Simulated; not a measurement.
## Rb2Ni3S4 (Fmmm): V_Rb, q = 0

How does the lattice of Rb2Ni3S4 (Fmmm) respond to V_Rb at charge 0, and which states lie at the filling edge? The model is a cell of 36 host atoms with 1 Rb taken out.

Calculated with an electronic-structure code; plane-wave PAW DFT, PBEsol; relaxation and single points of a defect supercell.

## (1) Starting point

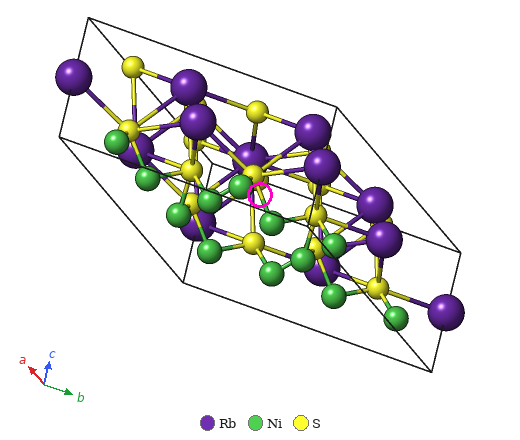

The starting structure, seen from a free direction (rubidium purple, nickel green, sulfur yellow). A ring marks the centre wherever it is empty. Some periodic images of atoms are drawn too.

The cell holds 35 atoms: 7 Rb, 12 Ni and 16 S. Cell: a = 11.438 Å, b = 11.438 Å, c = 7.399 Å, α = 101.5°, β = 101.5°, γ = 118.9°. It derives from Rb2Ni3S4 (space group Fmmm). Nearest the centre at fractional (0.330, 0.330, 0.318): S7 at 3.36 Å, S5 at 3.36 Å, S16 at 3.42 Å, S25 at 3.42 Å, S23 at 3.42 Å, S14 at 3.42 Å, Ni3 at 3.59 Å, Ni12 at 3.59 Å.

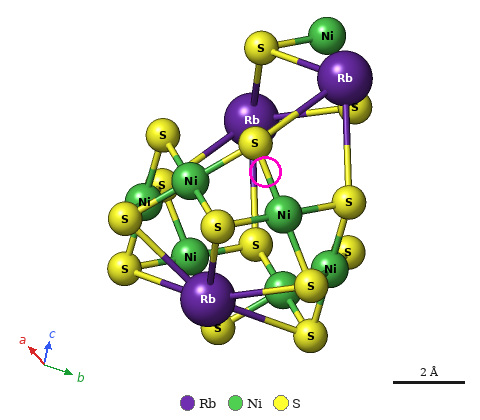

The atoms within 5 Å of the centre. A ring marks the centre wherever it is empty.

As a file:

```xyz
35
Lattice="5.8096 9.8528 0.0000 5.8096 -9.8528 0.0000 -2.9048 0.0000 -6.8047" Properties=species:S:1:pos:R:3 pbc="T T T"
Rb    0.0000    0.0000   -4.6401
Ni    0.0000    0.0000    0.0000
Ni    1.4524    2.4632    0.0000
Ni    1.4524   -2.4632    0.0000
S     2.9048   -3.2741   -1.4204
S     0.0000   -3.2741   -5.3843
S     2.9048    3.2741   -1.4204
S     0.0000    3.2741   -5.3843
Rb    2.9048   -4.9264   -4.6401
Rb    5.8096   -4.9264   -2.1646
Ni    2.9048   -4.9264    0.0000
Ni    4.3572   -2.4632    0.0000
Ni    4.3572   -7.3896    0.0000
S     5.8096   -8.2005   -1.4204
S     2.9048   -8.2005   -5.3843
S     5.8096   -1.6523   -1.4204
S     2.9048   -1.6523   -5.3843
Rb    2.9048    4.9264   -4.6401
Rb    5.8096    4.9264   -2.1646
Ni    2.9048    4.9264    0.0000
Ni    4.3572    7.3896    0.0000
Ni    4.3572    2.4632    0.0000
S     5.8096    1.6523   -1.4204
S     2.9048    1.6523   -5.3843
S     5.8096    8.2005   -1.4204
S     2.9048    8.2005   -5.3843
Rb    5.8096    0.0000   -4.6401
Rb    8.7144    0.0000   -2.1646
Ni    5.8096    0.0000    0.0000
Ni    7.2620    2.4632    0.0000
Ni    7.2620   -2.4632    0.0000
S     8.7144   -3.2741   -1.4204
S     5.8096   -3.2741   -5.3843
S     8.7144    3.2741   -1.4204
S     5.8096    3.2741   -5.3843
```

The host's dielectric constants go in as inputs: (8.51, 8.48, 4.74) for the electrons alone, (11.03, 10.99, 8.53) with the ions, computed on the host (DFPT, PBEsol).

The cell's shortest repeat is 7.4 Å.

The total moment is held at 1 μB.

## (2) Relaxing the atoms, PBEsol

Random displacements of about 0.05 Å break the site symmetry at the start, so that the relaxation can reach a distorted minimum if there is one. Forces are taken at the zone centre alone. The electron count is odd, so at least one spin is unpaired; this run locks the moment at 1 μB.

Input file q0_M1.relax/input.yaml:

```yaml
crystal:
  lattice:
    - [2.90478861, 4.92638662, 0.0]
    - [2.90478861, -4.92638662, 0.0]
    - [-2.90478861, 0.0, -6.80468821]
  atoms:
    - { symbol: Rb, position: [0.34094938, 0.34094938, 0.68189876] }
    - { symbol: Rb, position: [0.65905062, 0.65905062, 0.31810124] }
    - { symbol: Ni, position: [0.0, 0.0, 0.0] }
    - { symbol: Ni, position: [0.5, 0.0, 0.0] }
    - { symbol: Ni, position: [0.0, 0.5, 0.0] }
    - { symbol: S, position: [0.27206653, 0.93666548, 0.20873202] }
    - { symbol: S, position: [0.06333452, 0.72793347, 0.79126798] }
    - { symbol: S, position: [0.93666548, 0.27206653, 0.20873202] }
    - { symbol: S, position: [0.72793347, 0.06333452, 0.79126798] }
  supercell: [2, 2, 1]
  defects: [{ vacancy: 1 }]
basis:
  ecutwfc: 420
  xc_grid: 2
hamiltonian:
  xc: pbesol
kpoints:
  mp_grid: { grid: [1, 1, 1] }
magnetization:
  spin_polarized: true
  initial_magnetization: 1
  spin_locking: { lock_magnetization: hard }
scf:
  occupations: { method: fixed }
  max_iter: 100
output:
  forces: true
  charged_corrections: { epsilon: [8.51, 8.48, 4.74], static_epsilon: [11.03, 10.99, 8.53] }
relax:
  f_tol: 0.01
  max_steps: 80
  random_displacement: { amplitude: 0.05, seed: 1151 }
checkpoint:
  write: "../q0_M1.relax.run"
  compress: false
  write_wavefunctions: true
  write_every: 100000
```

On the command line:

```sh
dft run input.yaml --threads 4 --pin off --max-ram 6594MiB --backend cpu --events-out ev --progress --plain --runs-dir out
```

Numbers of over 12 decimals in the logs are rounded to 6 here.

What it wrote:

```text
[... repeated set-up lines and file paths are left out, and long positions are rounded to six places ...]
Engine: dft, aarch64-unknown-linux-gnu
Pseudopotentials: kind: paw
Pseudopotential: Rb, paw, valence charge 9, recommended cutoff 420 eV (normal), Rb.paw
Pseudopotential: Ni, paw, valence charge 18, recommended cutoff 420 eV (normal), Ni.paw
Pseudopotential: S, paw, valence charge 6, recommended cutoff 420 eV (normal), S.paw
Functional definition: PBEsol
  exchange = pbesol_x
  correlation = pbesol_c
Crystal: 35 atoms, lattice volume = 779.007 Å³
Basis set: ecut = 420 eV, 15247 PW (Γ), exchange–correlation on 160×160×100 points (8 copies of the dense FFT grid, shifted against one another)
Bands: 226, of which v1, the nominal top of the filled ones, is band 188 counted from 1 (187 counted from 0)
Symmetry: 1 space group operations
k-points: 1
Non-local potential: Rb, projectors of the file, l = 0: 3, l = 1: 2, l = 2: 2
Non-local potential: Ni, projectors of the file, l = 0: 3, l = 1: 2, l = 2: 3, l = 3: 1
Non-local potential: S, projectors of the file, l = 0: 2, l = 1: 2, l = 2: 2
PAW form: soft (Blöchl's): semilocal exchange-correlation on the pseudo side does not see the compensation charge
PAW frozen core: Rb, regenerated for the run's functional, and the local potential with it (the file was generated under x = pbe(κ = 0.804, μ = 0.219515), c = pbe(β = 0.066725))
PAW frozen core: Ni, regenerated for the run's functional, and the local potential with it (the file was generated under x = pbe(κ = 0.804, μ = 0.219515), c = pbe(β = 0.066725))
PAW frozen core: S, regenerated for the run's functional, and the local potential with it (the file was generated under x = pbe(κ = 0.804, μ = 0.219515), c = pbe(β = 0.066725))
PAW one-centre angular grid: Rb, 110 points (default); XC on 64 Gauss nodes
PAW one-centre angular grid: Ni, 590 points (default); XC on 64 Gauss nodes
PAW one-centre angular grid: S, 110 points (default); XC on 64 Gauss nodes
Initial density: superposition of atomic densities (chi_scale 0.1, normalization cell, long waves kept (reshape's long-wave potential 0.18 eV rms))
Starting moments: Σ|m| = 1 μB on 35 of 35 sites
Initial wavefunctions: pseudopotential atomic-orbital guess
Functional: x = pbesol(κ = 0.804, μ = 0.123457), c = pbesol(β = 0.046)
SCF iter   1: F=—  HF=-106377.765068 eV  |F-HF|=—  |Δ(HF+E_count)|=         —  Δρ=5.92e-2 (↑5.74e-2 ↓5.92e-2)  dr2=1.05e2  dr2_m=3.73e-2  M=1.000 μB ∫|m|=1.023 μB  β_m=0.30  ethr=3.10e-3  ⟨swp⟩=5.0  Hψ=1388  notcnv=0  defer=70
preconditioner: auto → Resta (q_TF=auto, 2.415 Å⁻¹)  ε∞=6.6  [insulator: Δε(μ)=0.004 eV  Ē_g=9.165 eV  n_scr=188 (ndim 8)  ℏωp=21.7 eV  f_vac=0.070  ε∞_Penn≈6.6]
spin=Collinear: Resta preconditioning applied to the charge; magnetization (m = ρ↑ − ρ↓) channel mixes plain (no charge-response kernel on spin).
[...]
SCF iter   7: F=—  HF=-106361.489114 eV  |F-HF|=—  |Δ(HF+E_count)|=   2.38e-2  Δρ=1.66e-2 (↑4.91e-3 ↓1.66e-2)  dr2=3.08e0  dr2_m=3.74e-1  M=1.000 μB ∫|m|=1.123 μB  β_m=0.29  ethr=7.35e-4  ⟨swp⟩=2.0  Hψ=493  notcnv=0  defer=67
SCF iter   8: F=—  HF=-106361.406419 eV  |F-HF|=—  |Δ(HF+E_count)|=   8.27e-2  Δρ=1.76e-2 (↑3.46e-3 ↓1.76e-2)  dr2=2.96e0  dr2_m=4.47e-1  M=1.000 μB ∫|m|=1.123 μB  β_m=0.26  ethr=7.35e-4  ⟨swp⟩=2.5  Hψ=413  notcnv=0  defer=64
SCF iter   9: F=—  HF=-106361.365345 eV  |F-HF|=—  |Δ(HF+E_count)|=   4.11e-2  Δρ=8.56e-3 (↑2.95e-3 ↓8.56e-3)  dr2=8.37e-1  dr2_m=9.66e-2  M=1.000 μB ∫|m|=1.116 μB  β_m=0.27  ethr=7.35e-4  ⟨swp⟩=2.5  Hψ=456  notcnv=0  defer=70
SCF iter  10: F=—  HF=-106361.361600 eV  |F-HF|=—  |Δ(HF+E_count)|=   3.75e-3  Δρ=1.22e-2 (↑2.39e-3 ↓1.22e-2)  dr2=1.46e0  dr2_m=2.35e-1  M=1.000 μB ∫|m|=1.150 μB  β_m=0.24  ethr=2.23e-4  ⟨swp⟩=2.5  Hψ=537  notcnv=0  defer=72
[...]
SCF iter  91: F=—  HF=-106361.335465 eV  |F-HF|=—  |Δ(HF+E_count)|=   3.26e-6  Δρ=1.80e-3 (↑1.46e-5 ↓1.80e-3)  dr2=2.45e-2  dr2_m=5.83e-3  M=1.000 μB ∫|m|=1.167 μB  β_m=0.00  ethr=4.98e-6  ⟨swp⟩=1.0  Hψ=391  notcnv=0  defer=61
SCF iter  92: F=—  HF=-106361.335472 eV  |F-HF|=—  |Δ(HF+E_count)|=   7.31e-6  Δρ=1.83e-3 (↑1.47e-5 ↓1.83e-3)  dr2=2.51e-2  dr2_m=5.99e-3  M=1.000 μB ∫|m|=1.167 μB  β_m=0.00  ethr=4.98e-6  ⟨swp⟩=1.0  Hψ=391  notcnv=0  defer=61
SCF iter  93: F=—  HF=-106361.335502 eV  |F-HF|=—  |Δ(HF+E_count)|=   2.93e-5  Δρ=2.20e-3 (↑1.27e-5 ↓2.20e-3)  dr2=3.51e-2  dr2_m=8.66e-3  M=1.000 μB ∫|m|=1.166 μB  β_m=0.00  ethr=4.98e-6  ⟨swp⟩=1.0  Hψ=391  notcnv=0  defer=61
SCF iter  94: F=—  HF=-106361.335510 eV  |F-HF|=—  |Δ(HF+E_count)|=   8.56e-6  Δρ=2.28e-3 (↑1.28e-5 ↓2.28e-3)  dr2=3.71e-2  dr2_m=9.27e-3  M=1.000 μB ∫|m|=1.166 μB  β_m=0.00  ethr=4.98e-6  ⟨swp⟩=1.0  Hψ=391  notcnv=0  defer=61
SCF iter  95: F=—  HF=-106361.335715 eV  |F-HF|=—  |Δ(HF+E_count)|=   2.05e-4  Δρ=1.13e-2 (↑2.39e-5 ↓1.13e-2)  dr2=9.73e-1  dr2_m=2.29e-1  M=1.000 μB ∫|m|=1.164 μB  β_m=0.00  ethr=4.98e-6  ⟨swp⟩=1.0  Hψ=391  notcnv=0  defer=61  recentre
SCF iter  96: F=—  HF=-106361.335499 eV  |F-HF|=—  |Δ(HF+E_count)|=   2.16e-4  Δρ=1.79e-3 (↑1.45e-5 ↓1.79e-3)  dr2=2.41e-2  dr2_m=5.75e-3  M=1.000 μB ∫|m|=1.167 μB  β_m=0.00  ethr=4.98e-6  ⟨swp⟩=1.0  Hψ=391  notcnv=0  defer=61
SCF iter  97: F=—  HF=-106361.335512 eV  |F-HF|=—  |Δ(HF+E_count)|=   1.31e-5  Δρ=1.14e-2 (↑1.48e-5 ↓1.14e-2)  dr2=9.78e-1  dr2_m=2.30e-1  M=1.000 μB ∫|m|=1.164 μB  β_m=0.00  ethr=4.98e-6  ⟨swp⟩=1.0  Hψ=391  notcnv=0  defer=61  recentre
SCF iter  98: F=—  HF=-106361.336519 eV  |F-HF|=—  |Δ(HF+E_count)|=   1.01e-3  Δρ=1.08e-2 (↑1.41e-5 ↓1.08e-2)  dr2=8.70e-1  dr2_m=2.07e-1  M=1.000 μB ∫|m|=1.162 μB  β_m=0.00  ethr=4.98e-6  ⟨swp⟩=1.0  Hψ=851  notcnv=0
SCF iter  99: F=—  HF=-106361.336506 eV  |F-HF|=—  |Δ(HF+E_count)|=   1.37e-5  Δρ=3.33e-3 (↑1.35e-5 ↓3.33e-3)  dr2=7.06e-2  dr2_m=1.98e-2  M=1.000 μB ∫|m|=1.163 μB  β_m=0.00  ethr=4.98e-6  ⟨swp⟩=1.0  Hψ=851  notcnv=0
SCF iter 100: F=—  HF=-106361.336539 eV  |F-HF|=—  |Δ(HF+E_count)|=   3.37e-5  Δρ=2.28e-3 (↑1.30e-5 ↓2.28e-3)  dr2=3.71e-2  dr2_m=9.25e-3  M=1.000 μB ∫|m|=1.166 μB  β_m=0.00  ethr=4.98e-6  ⟨swp⟩=1.0  Hψ=851  notcnv=0
Error: did not converge after 100 iterations: dr2 = 3.71e-2 (threshold 2.50e-6), under the density mixer `msr1`, which `scf.mixing.algorithm: auto` chose by the deck's other keys (a typed `msr1` with `scf.mixing.negative_modes: turned` turns such directions [...]
```

Elapsed: 60 s, on 4 threads of Arm Neoverse V2, shared host; peak memory 1.2 GiB.

In the SCF lines HF is the Harris–Foulkes energy and dr2 the Hartree energy of the density residual, in eV; the loop may stop once dr2 is under the threshold and the program's other checks hold. Hψ counts applications of the Hamiltonian.

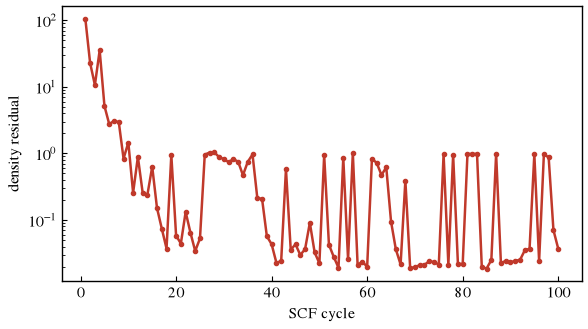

Residual by cycle in this run.

No converged result was reached; the numbers in the log don't describe the system.

After 100 cycles the residual stands at 0.037, against 0.94 at cycle 51 and a least value of 0.019. The cap of 100 cycles in the input ended the loop.

The program's message: “Error: did not converge after 100 iterations: dr2 = 3.71e-2 (threshold 2.50e-6), under the density mixer `msr1`, which `scf.mixing.algorithm: auto` chose by the deck's other keys (a typed `msr1` with …”

(Part 1 of 3 ends here.)

[Logs are printed without paths, hosts, clocks, repeated set-up lines and the standing remarks that a program may print on its own settings, such as how far it seeks lower states.]

[Hosts, paths, dates, database ids (printed as entryN), source tags and the programs' standing remarks are cut or masked in the printed files.]

[A defect's name tells the site on which it was built; relaxed atoms can leave that site.]

[For some hosts the program warned that the k-mesh of the response run may be too coarse for force constants and the static dielectric constant; such warnings are not shown here.]
